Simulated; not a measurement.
**Single-point calculation, with input and output: CH4NSSi (charge +1)**

CH4NSSi, charge +1, computed with RKS PBE0-D4/def2-TZVPP.

The geometry comes from this level: PBE0-D4/def2-TZVP.

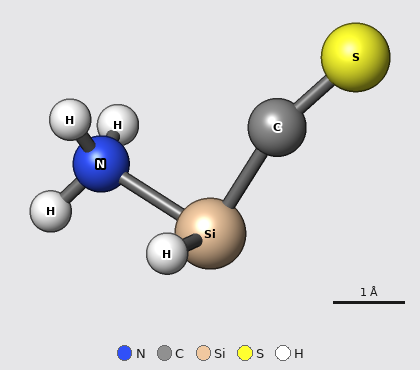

The structure as given in the input (ball-and-stick view, seen at a tilt).

### Input
```yaml
crystal:
  periodic: [false, false, false]
  atoms:
    - {symbol: N, position_ang: [0.213816, 1.110060, 0.195385]}
    - {symbol: C, position_ang: [-0.177008, -1.541889, -0.685832]}
    - {symbol: Si, position_ang: [-1.090717, -0.334950, 0.379232]}
    - {symbol: S, position_ang: [0.157157, -2.613787, -1.695705]}
    - {symbol: H, position_ang: [0.246132, 1.480010, -0.754148]}
    - {symbol: H, position_ang: [-0.067849, 1.885901, 0.795749]}
    - {symbol: H, position_ang: [1.162168, 0.852970, 0.464870]}
    - {symbol: H, position_ang: [-0.548599, -0.846890, 1.678698]}
basis:
  gaussian: {orbitals: def2-TZVPP}
total_charge: 1
hamiltonian: {xc: pbe0, dispersion: d4}
output: {orbitals: {seedname: orbitals}}
```

Machine: 2 threads of Intel Xeon @ 2.60GHz, 23 GiB of memory available, shared host.

Launch command:
```bash
dft run in.yaml --threads 2 --pin off --events-out ev --progress --plain --max-ram 4352MiB
```

### Output
```
Functional definition: PBE0
  name "PBE0"
  cite "Adamo & Barone, J. Chem. Phys. 110, 6158 (1999) doi:10.1063/1.478522"
  cite "Perdew, Burke & Ernzerhof, Phys. Rev. Lett. 77, 3865 (1996) doi:10.1103/PhysRevLett.77.3865"
  parent pbe
  parameter a = 0.25
  parameter kappa = 0.804
  parameter beta = 0.06672455060314922
  exchange = (1 - a)*pbe_x(kappa = kappa, mu = beta*pi^2/3) + a*exact_x
  correlation = pbe_c(beta = beta)
1177 factors; their error is unknown
mean field evaluation 1: about -21271.0446 eV, gradient 9.1e1 eV
mean field evaluation 2: about -21236.9975 eV, gradient 1.4e2 eV
mean field evaluation 4: about -21287.5758 eV, gradient 1.7e1 eV
mean field evaluation 8: about -21288.2615 eV, gradient 1.4e-1 eV
mean field evaluation 16: about -21288.2898 eV, gradient 9.7e-5 eV
mean field -21288.28983625 eV, -782.3302217612 hartree, gradient 3.5e-5 eV, S^2 0.000000; 0 other end points of the search recorded, 0 dependent functions left out
reference -21288.28986483 eV, -782.3302228115 hartree; 23, 23 occupied and 179, 179 virtual orbitals, 1177 factors
Total energy: -21288.43227762 eV, -782.3354563849 hartree
```

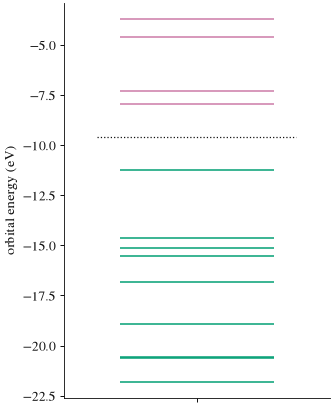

Orbital energies near the frontier; the dotted line parts filled from empty levels, and levels within 0.02 eV of each other stand side by side. Highest filled −11.26 eV, lowest empty −7.94 eV, 3.32 eV apart.

### Summary

- outcome: converged
- total energy: −21288.4323 eV
- mean-field energy: −21288.2899 eV
- dispersion energy: −0.1424 eV
- SCF solution under orbital rotations: stable
- HOMO: −11.26 eV
- LUMO: −7.94 eV
- wall time: 2.9 s (CPU time 5.4 s)
- peak memory: 0.43 GiB
